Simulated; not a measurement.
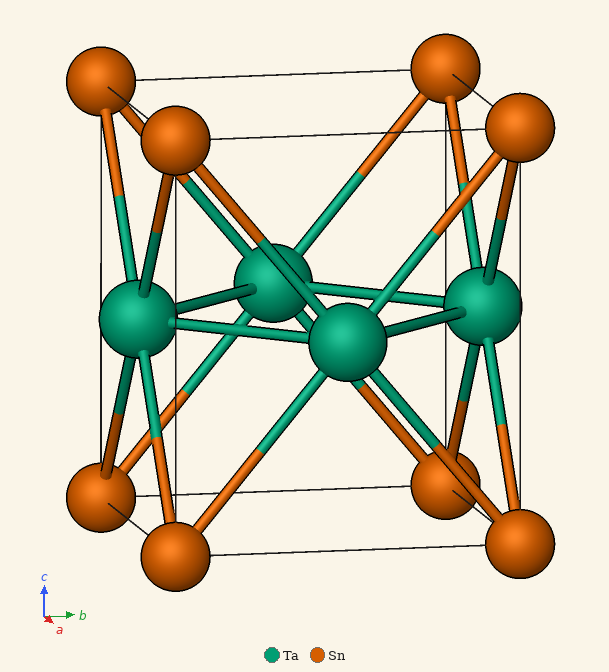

Crystal structure, ball-and-stick style, seen slightly off an axis. The lines enclose the conventional unit cell; boundary atoms appear with their images. Cell: a = 3.83 Å, b = 3.83 Å, c = 4.60 Å, α = 90.00°, β = 90.00°, γ = 90.00°.

The model was built from a structure type filled with these elements by a generator (whether the compound takes this form wasn't checked). Earlier steps of the study, as a rule a relaxation of our own, may have changed the cell and positions, so they can lie some per cent off the listed ones. The program was used for an electronic-structure calculation on it.

Question: Explain the picture.

Answer: The structure is one of Ta2Sn. The atoms follow space group P4/mmm (No. 123); the Bravais lattice is primitive tetragonal. The cell comprises 1 formula unit: 2 Ta, 1 Sn. The Ta atoms are each bonded to four Ta and four Sn in a distorted cubic arrangement (about 2.7 Å to Ta, 3.0 Å to Sn). Each Sn has eight Ta at about 3.0 Å. The bonds build a three-dimensional framework.

Results below were computed with DFT PBE, scalar-relativistic, plane waves, PAW; the settings were 420 eV cutoff, Brillouin-zone sampling on a 12×12×10 mesh, Gaussian smearing of 0.1 eV, no spin polarisation.

Question: Does it come out as a metal, or with a gap?

Answer: A metal: bands cross the Fermi level.

Question: Predict the Bader charges.

Answer: Ta +0.25 e; Sn -0.51 e.

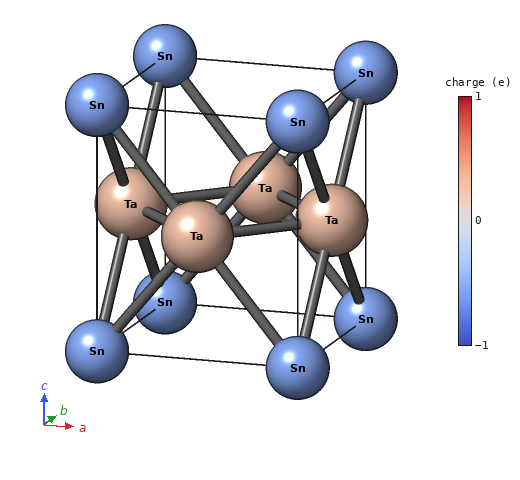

The atoms coloured by those charges. The run's cell of 3 atoms is drawn.

Question: Is the structure in equilibrium?

Answer: Yes. All forces vanish to within 0.01 eV/Å. The pressure is 0.0 GPa, close to zero.

Timing: the PBE single point behind this (3 atoms in its input) needed 1.9 min on one thread of Intel Xeon at 2.5 GHz (Skylake/Cascade Lake), with a peak memory of 0.6 GiB. The command was `dft run input.yaml --threads 1 --pin off --max-ram 2560MiB --backend cpu --events-out ev --progress --plain --runs-dir out`. The host was shared, so the time is rough. The program was a development build.
